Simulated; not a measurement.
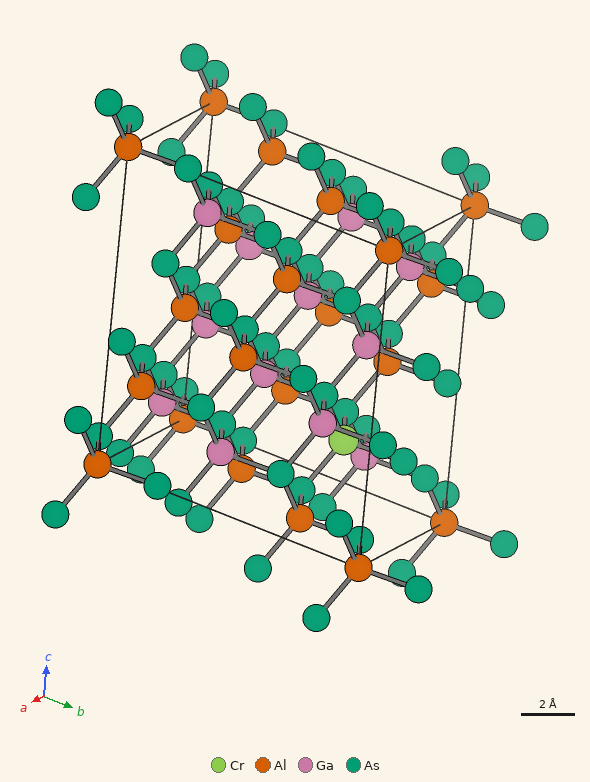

The input geometry (ball-and-stick view of the cell of the calculation, seen slightly off an axis; bonded neighbours outside the cell are drawn too). An atom can appear more than once, as a periodic image.

**Geometry relaxation of Al$_{11}$CrGa$_{12}$As$_{24}$ (part 1 of 4)**

System: Al$_{11}$CrGa$_{12}$As$_{24}$ (defect cell, 48 atoms in the cell).
Method: DFT PBE, scalar-relativistic, plane waves, PAW, spin-polarised.

The structure derives from a Materials Project entry. It belongs to a series of runs on one base structure; here: Cr on a Al site (a), charge +0, atoms relaxed at the host's cell.

**Log**
```
Engine: dft, x86_64-unknown-linux-gnu
Pseudopotentials: kind: paw
Pseudopotential: Cr, paw, valence charge 14, recommended cutoff 420 eV (normal), Cr.paw
Pseudopotential: Al, paw, valence charge 3, recommended cutoff 420 eV (normal), Al.paw
Pseudopotential: Ga, paw, valence charge 13, recommended cutoff 420 eV (normal), Ga.paw
Pseudopotential: As, paw, valence charge 15, recommended cutoff 420 eV (normal), As.paw
Functional definition: PBE
  parameter kappa = 0.804
  parameter beta = 0.06672455060314922
  exchange = pbe_x(kappa = kappa, mu = beta*pi^2/3)
  correlation = pbe_c(beta = beta)
Crystal: 48 atoms, lattice volume = 1133.118 Å³
Basis set: ecut = 420 eV, 22165 PW (Γ), exchange–correlation on 144×144×180 points (8 copies of the dense FFT grid, shifted against one another)
Bands: 340, of which v1, the nominal top of the filled ones, is band 282 counted from 1 (281 counted from 0)
Symmetry: 2 space group operations
Space group: Cm (ITA 8), of the structure as read, at distance tolerance 1.0e-4 Å
Magnetic group: BNS 8.32 (UNI 39), of the structure as read, at distance tolerance 1.0e-4 Å
k-points: 4 of 8 (time reversal used)
Non-local potential: Cr, projectors of the file, l = 0: 3, l = 1: 2, l = 2: 3, l = 3: 1
Non-local potential: Al, projectors of the file, l = 0: 2, l = 1: 2, l = 2: 1
Non-local potential: Ga, projectors of the file, l = 0: 2, l = 1: 2, l = 2: 3, l = 3: 1
Non-local potential: As, projectors of the file, l = 0: 2, l = 1: 2, l = 2: 3, l = 3: 1
PAW form: soft (Blöchl's): semilocal exchange-correlation on the pseudo side does not see the compensation charge
PAW one-centre angular grid: Cr, 590 points (default); XC on 64 Gauss nodes
PAW one-centre angular grid: Al, 110 points (default); XC on 64 Gauss nodes
PAW one-centre angular grid: Ga, 590 points (default); XC on 64 Gauss nodes
PAW one-centre angular grid: As, 590 points (default); XC on 64 Gauss nodes
Initial density: superposition of atomic densities (chi_scale 0.1, normalization cell)
Starting moments: Σ|m| = 3 μB on 1 of 48 sites
Initial wavefunctions: pseudopotential atomic-orbital guess
Functional: x = pbe(κ = 0.804, μ = 0.2195149727645171), c = pbe(β = 0.06672455060314922)
SCF iter   1: F=—  HF=-171255.780663 eV  |F-HF|=—  |Δ(HF+E_count)|=         —  Δρ=2.10e-2 (↑2.10e-2 ↓2.08e-2)  dr2=2.43e1  dr2_m=6.97e-2  M=3.000 μB ∫|m|=3.450 μB  β_m=0.30  ethr=3.10e-3  ⟨swp⟩=5.8  Hψ=9359  notcnv=0  defer=62
Mixer restart at iter 1: flushing history
preconditioner: auto → Resta (q_TF=auto, 2.428 Å⁻¹)  ε∞=3.7  [insulator: Δε(μ)=0.046 eV  Ē_g=11.842 eV  σ=0.010 eV  W_gap=1.00  n_scr=272 (ndim 8)  ℏωp=19.6 eV  f_vac=0.000  D(μ)=0.13/eV (n_scr^D=0)  ε∞_Penn≈3.7]
spin=Collinear: Resta preconditioning applied to the charge; magnetization (m = ρ↑ − ρ↓) channel mixes plain (no charge-response kernel on spin).
SCF iter   2: F=—  HF=-171253.337190 eV  |F-HF|=—  |Δ(HF+E_count)|=    2.44e0  Δρ=1.41e-2 (↑1.36e-2 ↓1.41e-2)  dr2=9.04e0  dr2_m=1.43e-1  M=3.000 μB ∫|m|=3.548 μB  β_m=0.47  ethr=3.10e-3  ⟨swp⟩=3.0  Hψ=5464  notcnv=0  defer=413
SCF iter   3: F=—  HF=-171251.835182 eV  |F-HF|=—  |Δ(HF+E_count)|=    1.50e0  Δρ=6.85e-3 (↑6.34e-3 ↓6.85e-3)  dr2=2.09e0  dr2_m=8.55e-3  M=3.000 μB ∫|m|=3.689 μB  β_m=0.52  ethr=1.61e-3  ⟨swp⟩=2.8  Hψ=5247  notcnv=0  defer=413
SCF iter   4: F=—  HF=-171251.634331 eV  |F-HF|=—  |Δ(HF+E_count)|=   2.01e-1  Δρ=2.39e-3 (↑2.39e-3 ↓1.47e-3)  dr2=1.60e-1  dr2_m=1.03e-2  M=3.000 μB ∫|m|=3.890 μB  β_m=0.61  ethr=3.71e-4  ⟨swp⟩=3.0  Hψ=5058  notcnv=0  defer=413
SCF iter   5: F=—  HF=-171251.680091 eV  |F-HF|=—  |Δ(HF+E_count)|=         —  Δρ=9.91e-4 (↑9.91e-4 ↓8.95e-4)  dr2=2.63e-2  dr2_m=4.95e-3  M=3.000 μB ∫|m|=4.006 μB  β_m=0.61  ethr=2.85e-5  ⟨swp⟩=3.2  Hψ=5256  notcnv=0  defer=413
SCF iter   6: F=—  HF=-171251.695361 eV  |F-HF|=—  |Δ(HF+E_count)|=   1.53e-2  Δρ=3.67e-4 (↑3.59e-4 ↓3.67e-4)  dr2=4.67e-3  dr2_m=5.99e-4  M=3.000 μB ∫|m|=4.033 μB  β_m=0.77  ethr=4.67e-6  ⟨swp⟩=2.5  Hψ=4056  notcnv=0  defer=413
SCF iter   7: F=—  HF=-171251.702099 eV  |F-HF|=—  |Δ(HF+E_count)|=   6.74e-3  Δρ=1.34e-4 (↑1.18e-4 ↓1.34e-4)  dr2=8.63e-4  dr2_m=1.09e-5  M=3.000 μB ∫|m|=4.049 μB  β_m=0.74  ethr=8.30e-7  ⟨swp⟩=2.0  Hψ=5179  notcnv=0  defer=414
SCF iter   8: F=—  HF=-171251.702752 eV  |F-HF|=—  |Δ(HF+E_count)|=   6.52e-4  Δρ=6.14e-5 (↑6.14e-5 ↓5.78e-5)  dr2=1.26e-4  dr2_m=7.35e-7  M=3.000 μB ∫|m|=4.055 μB  β_m=0.74  ethr=1.53e-7  ⟨swp⟩=2.0  Hψ=5016  notcnv=0  defer=414
SCF iter   9: F=—  HF=-171251.702897 eV  |F-HF|=—  |Δ(HF+E_count)|=   1.45e-4  Δρ=1.72e-5 (↑1.72e-5 ↓1.41e-5)  dr2=1.66e-5  dr2_m=2.07e-7  M=3.000 μB ∫|m|=4.056 μB  β_m=0.79  ethr=2.24e-8  ⟨swp⟩=2.0  Hψ=4972  notcnv=0  defer=414
SCF iter  10: F=-171251.702919 eV  HF=-171251.702920 eV  |F-HF|=1.02e-6  |Δ(HF+E_count)|=   2.26e-5  Δρ=5.62e-6 (↑5.33e-6 ↓5.62e-6)  dr2=3.33e-6  dr2_m=1.94e-8  M=3.000 μB ∫|m|=4.056 μB  ethr=2.78e-9  ⟨swp⟩=13.8  Hψ=23857  notcnv=0
SCF 1 converged in 10 iterations: F = -171251.702919 eV  dr2 = 3.33e-6
  greatest PAW one-centre occupation: 1.000 electrons in one spin orbital (limit 2), on the Cr atom at site 0 (counted from 0), in its partial waves of l = 0
relax step   1: F+E_penalty+E_count = -171251.70291868 eV  Δ(F+E_penalty+E_count) = +0.000e0 eV  max|allowed force component| = 2.578e-1 eV/Å  Δτ_max = 0.0000 Å  (10 SCF iters, dr2 threshold 1.56e-5 eV, accepted)
Initial density: handed on by an earlier stage of this run
Starting moments: Σ|m| = 3 μB on 1 of 48 sites; this step starts from the density that it was given
Initial wavefunctions: those handed on with the density
iter 1 solved again at ethr=1.10e-6 eV; its pass at ethr=3.10e-3 eV (dr2=6.19e-3 eV) is discarded
SCF iter   1: F=—  HF=-171251.715437 eV  |F-HF|=—  |Δ(HF+E_count)|=         —  Δρ=7.61e-4 (↑7.61e-4 ↓5.57e-4)  dr2=6.37e-3  dr2_m=2.96e-3  M=3.000 μB ∫|m|=3.999 μB  β_m=0.65  ethr=1.10e-6  ⟨swp⟩=2.5  Hψ=6868  notcnv=0  defer=414
preconditioner: auto → Resta (q_TF=auto, 2.428 Å⁻¹)  ε∞=3.6  [insulator: Δε(μ)=0.066 eV  Ē_g=12.099 eV  σ=0.010 eV  W_gap=1.00  n_scr=272 (ndim 8)  ℏωp=19.6 eV  f_vac=0.040  D(μ)=0.00/eV (n_scr^D=0)  ε∞_Penn≈3.6]
spin=Collinear: Resta preconditioning applied to the charge; magnetization (m = ρ↑ − ρ↓) channel mixes plain (no charge-response kernel on spin).
SCF iter   2: F=—  HF=-171251.714581 eV  |F-HF|=—  |Δ(HF+E_count)|=   8.56e-4  Δρ=2.52e-4 (↑1.86e-4 ↓2.52e-4)  dr2=1.24e-3  dr2_m=1.89e-4  M=3.000 μB ∫|m|=4.001 μB  β_m=0.57  ethr=1.10e-6  ⟨swp⟩=2.1  Hψ=5022  notcnv=0  defer=414
SCF iter   3: F=—  HF=-171251.715309 eV  |F-HF|=—  |Δ(HF+E_count)|=   7.27e-4  Δρ=1.15e-4 (↑1.15e-4 ↓1.04e-4)  dr2=1.99e-4  dr2_m=7.81e-5  M=3.000 μB ∫|m|=3.996 μB  β_m=0.62  ethr=2.21e-7  ⟨swp⟩=2.1  Hψ=5018  notcnv=0  defer=414
SCF iter   4: F=—  HF=-171251.715435 eV  |F-HF|=—  |Δ(HF+E_count)|=   1.27e-4  Δρ=2.82e-5 (↑2.82e-5 ↓2.52e-5)  dr2=6.26e-5  dr2_m=5.60e-7  M=3.000 μB ∫|m|=3.996 μB  β_m=0.79  ethr=3.54e-8  ⟨swp⟩=2.0  Hψ=4972  notcnv=0  defer=414
SCF iter   5: F=—  HF=-171251.715468 eV  |F-HF|=—  |Δ(HF+E_count)|=   3.29e-5  Δρ=1.54e-5 (↑1.54e-5 ↓7.51e-6)  dr2=3.04e-6  dr2_m=6.73e-7  M=3.000 μB ∫|m|=3.995 μB  β_m=0.83  ethr=1.11e-8  ⟨swp⟩=2.5  Hψ=4998  notcnv=0  defer=414
SCF iter   6: F=—  HF=-171251.715468 eV  |F-HF|=—  |Δ(HF+E_count)|=   1.63e-7  Δρ=7.27e-6 (↑7.27e-6 ↓2.42e-6)  dr2=6.65e-7  dr2_m=1.38e-7  M=3.000 μB ∫|m|=3.995 μB  β_m=0.88  ethr=5.40e-10  ⟨swp⟩=2.0  Hψ=4972  notcnv=0  defer=414
SCF iter   7: F=-171251.715466 eV  HF=-171251.715468 eV  |F-HF|=2.53e-6  |Δ(HF+E_count)|=   4.40e-7  Δρ=8.58e-6 (↑8.58e-6 ↓3.39e-6)  dr2=2.55e-6  dr2_m=7.54e-8  M=3.000 μB ∫|m|=3.995 μB  ethr=1.18e-10  ⟨swp⟩=11.4  Hψ=19787  notcnv=0
SCF 2 converged in 7 iterations: F = -171251.715466 eV  dr2 = 2.55e-6
relax step   2: F+E_penalty+E_count = -171251.71546596 eV  Δ(F+E_penalty+E_count) = -1.255e-2 eV  max|allowed force component| = 2.935e-2 eV/Å  Δτ_max = 0.0390 Å  (7 SCF iters, dr2 threshold 4.15e-6 eV, accepted)
SCF iter   1: F=—  HF=-171251.715864 eV  |F-HF|=—  |Δ(HF+E_count)|=         —  Δρ=2.31e-4 (↑2.31e-4 ↓1.76e-4)  dr2=7.43e-4  dr2_m=2.36e-4  M=3.000 μB ∫|m|=3.984 μB  β_m=0.65  ethr=1.32e-6  ⟨swp⟩=3.0  Hψ=6672  notcnv=0  defer=414
preconditioner: auto → Resta (q_TF=auto, 2.428 Å⁻¹)  ε∞=3.6  [insulator: Δε(μ)=0.065 eV  Ē_g=12.096 eV  σ=0.010 eV  W_gap=1.00  n_scr=272 (ndim 8)  ℏωp=19.6 eV  f_vac=0.041  D(μ)=0.00/eV (n_scr^D=0)  ε∞_Penn≈3.6]
spin=Collinear: Resta preconditioning applied to the charge; magnetization (m = ρ↑ − ρ↓) channel mixes plain (no charge-response kernel on spin).
SCF iter   2: F=—  HF=-171251.716179 eV  |F-HF|=—  |Δ(HF+E_count)|=   3.14e-4  Δρ=8.00e-5 (↑8.00e-5 ↓7.97e-5)  dr2=1.27e-4  dr2_m=3.03e-5  M=3.000 μB ∫|m|=3.984 μB  β_m=0.64  ethr=1.32e-7  ⟨swp⟩=2.0  Hψ=5403  notcnv=0  defer=414
SCF iter   3: F=—  HF=-171251.716231 eV  |F-HF|=—  |Δ(HF+E_count)|=   5.24e-5  Δρ=3.21e-5 (↑3.21e-5 ↓1.91e-5)  dr2=1.05e-5  dr2_m=3.94e-6  M=3.000 μB ∫|m|=3.982 μB  β_m=0.64  ethr=2.26e-8  ⟨swp⟩=2.0  Hψ=4994  notcnv=0  defer=414
SCF iter   4: F=—  HF=-171251.716231 eV  |F-HF|=—  |Δ(HF+E_count)|=   4.50e-7  Δρ=8.12e-6 (↑8.12e-6 ↓5.80e-6)  dr2=2.23e-6  dr2_m=1.02e-7  M=3.000 μB ∫|m|=3.983 μB  β_m=0.70  ethr=1.87e-9  ⟨swp⟩=2.0  Hψ=4972  notcnv=0  defer=414
SCF iter   5: F=—  HF=-171251.716232 eV  |F-HF|=—  |Δ(HF+E_count)|=   1.16e-6  Δρ=2.93e-6 (↑2.93e-6 ↓2.25e-6)  dr2=1.88e-7  dr2_m=3.21e-8  M=3.000 μB ∫|m|=3.982 μB  β_m=0.81  ethr=3.97e-10  ⟨swp⟩=2.5  Hψ=4980  notcnv=0  defer=414
SCF iter   6: F=—  HF=-171251.716232 eV  |F-HF|=—  |Δ(HF+E_count)|=   1.02e-7  Δρ=1.21e-6 (↑1.21e-6 ↓6.98e-7)  dr2=2.93e-8  dr2_m=3.65e-9  M=3.000 μB ∫|m|=3.982 μB  β_m=0.78  ethr=3.34e-11  ⟨swp⟩=2.4  Hψ=4975  notcnv=0  defer=414
SCF iter   7: F=—  HF=-171251.716232 eV  |F-HF|=—  |Δ(HF+E_count)|=   1.28e-8  Δρ=1.94e-6 (↑1.94e-6 ↓8.21e-7)  dr2=1.43e-7  dr2_m=3.59e-9  M=3.000 μB ∫|m|=3.982 μB  β_m=0.73  ethr=5.21e-12  ⟨swp⟩=2.0  Hψ=4972  notcnv=0  defer=414
SCF iter   8: F=-171251.716232 eV  HF=-171251.716232 eV  |F-HF|=4.72e-8  |Δ(HF+E_count)|=   7.80e-9  Δρ=1.11e-6 (↑1.11e-6 ↓4.78e-7)  dr2=5.05e-8  dr2_m=1.08e-9  M=3.000 μB ∫|m|=3.982 μB  ethr=5.21e-12  ⟨swp⟩=9.8  Hψ=16404  notcnv=0
SCF 3 converged in 8 iterations: F = -171251.716232 eV  dr2 = 5.05e-8
relax step   3: F+E_penalty+E_count = -171251.71623181 eV  Δ(F+E_penalty+E_count) = -7.658e-4 eV  max|allowed force component| = 9.105e-3 eV/Å  Δτ_max = 0.0101 Å  (8 SCF iters, accepted)
```

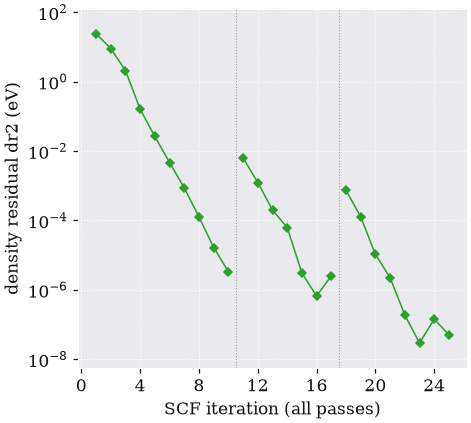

Convergence of the self-consistent field: density residual dr2 against the SCF iteration. The dotted lines part the SCF passes of the relaxation: geometry steps, rejected trials and re-solves on a re-selected basis. The passes take 10, 7 and 8 iterations.

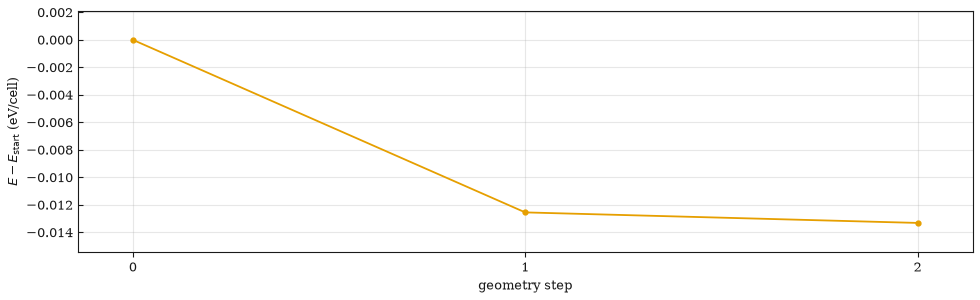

Progress of the relaxation, step by step (the first geometry is step 0 here and step 1 in the log).

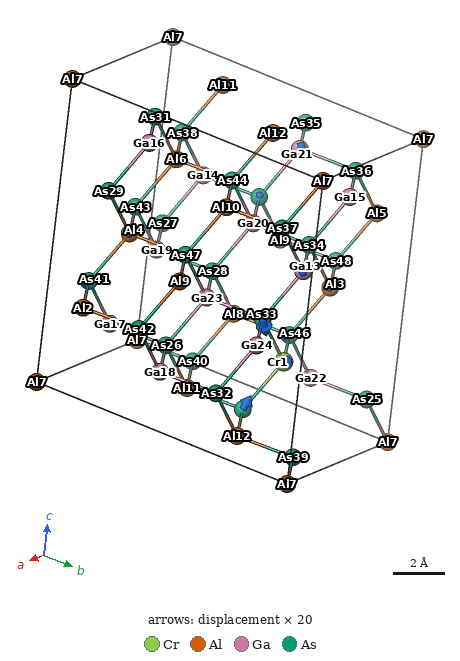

The starting structure with the displacements as blue arrows, magnified 20 times (ball-and-stick view of the cell of the calculation, seen slightly off an axis). As33 moves most: 0.045 Å. Largest moves by element: As 0.045 Å, Cr 0.023 Å, Ga 0.018 Å, Al 0.011 Å. The cell doesn't change. Among the contacts that change: Cr1–As33 2.482 → 2.453 Å, Cr1–As45 2.480 → 2.460 Å, Ga13–As33 2.488 → 2.500 Å, Al3–As46 2.480 → 2.486 Å. Over 2 geometry steps the energy falls by 13.3 meV per cell of the calculation. The largest force component goes from 0.26 to 0.0091 eV/Å. (Atoms are counted from 1 in the order of the input.)

```
SCF converged after 8 iterations
Magnetization: 3.0000 μB (283.0000 up, 280.0000 down)
Absolute magnetization: 3.9706 μB (∫|ρ↑−ρ↓|, with the PAW one-centre terms)
Spin contamination: 0.3135 ħ² per cell (⟨S²⟩ above its minimum at these occupations)
Per-site moments (μB) at R_I (Å): [(2.7912828215836467, 1.0117978143811448), (0.006462978655589467, 1.0211924763581466), (0.0037360680224779188, 1.0237030430599243), (0.0037360680224777136, 1.0237030430599243), (0.00022459593489571687, 1.0225871142926264), (-3.124091431892724e-5, 1.023205699902329), (2.6748571546763495e-5, 1.0228188746574125), (0.0064629786555898405, 1.0211924763581466), (0.00024289393832369586, 1.0224783990433413), (0.00022459593489558327, 1.022587114292627), (0.006078137089587985, 1.0232794313741511), (0.006078137089587969, 1.02327943137415), (0.005670562514902996, 1.0266502942279472), (0.0005511112909777041, 1.0260029595116036), (1.868468222628827e-5, 1.0262428564608213), (1.8684682226068545e-5, 1.0262428564608221), (0.005713487477058251, 1.0261805570929765), (0.0002465503959944866, 1.0257869744645538), (-0.00010809281667039644, 1.026193456354678), (0.0005511112909779248, 1.0260029595116036), (0.005858660247646299, 1.0260061625798786), (0.005713487477058385, 1.0261805570929763), (0.0075197048665120204, 1.0256124352572324), (0.00751970486651196, 1.0256124352572324), (-0.0019378452595590942, 1.0250149244247835), (-0.002884447413885095, 1.0236946664787792), (-0.0027192702890959076, 1.0234233343712706), (-0.0027192702890958976, 1.0234233343712704), (-0.0005679594245389183, 1.0237634440779744), (-0.00640965908150714, 1.0253999431690226), (-0.0005654259035528023, 1.0238035777133592), (-0.0028844474138847677, 1.0236946664787787), (-0.05977266957668373, 1.0117978143811448), (-0.0005679594245388936, 1.023763444077974), (-0.0005559387343001535, 1.0236312699370218), (-0.0005559387342999912, 1.0236312699370216), (-0.0037981370086739162, 1.0225871142926264), (-0.0031067186078159123, 1.0231163635249738), (-0.0018516022138730165, 1.0228188746574147), (-0.0018516022138729607, 1.0228188746574125), (-0.0532333632003785, 1.0121398137203446), (-0.009419484426730476, 1.0234414072707252), (-0.0019860195597821316, 1.0237030430599243), (-0.003106718607816087, 1.0231163635249727), (-0.05735209126355457, 1.0145811421268267), (-0.05323336320037847, 1.0121398137203437), (-0.005902804897526723, 1.0224783990433413), (-0.0059028048975267675, 1.0224783990433415)]
Free energy (F): -171251.716232 eV
```

Timing: the PBE relaxation behind this (48 atoms in its input) needed 5.5 min of wall time on 4 threads of Intel Xeon 6975P-C (Granite Rapids), with a peak memory of 7.2 GiB. Command: `dft run input.yaml --threads 4 --pin off --max-ram 10240MiB --backend cpu --events-out ev --progress --plain --runs-dir out`. The machine was shared, so the time is rough. The program was a development build.
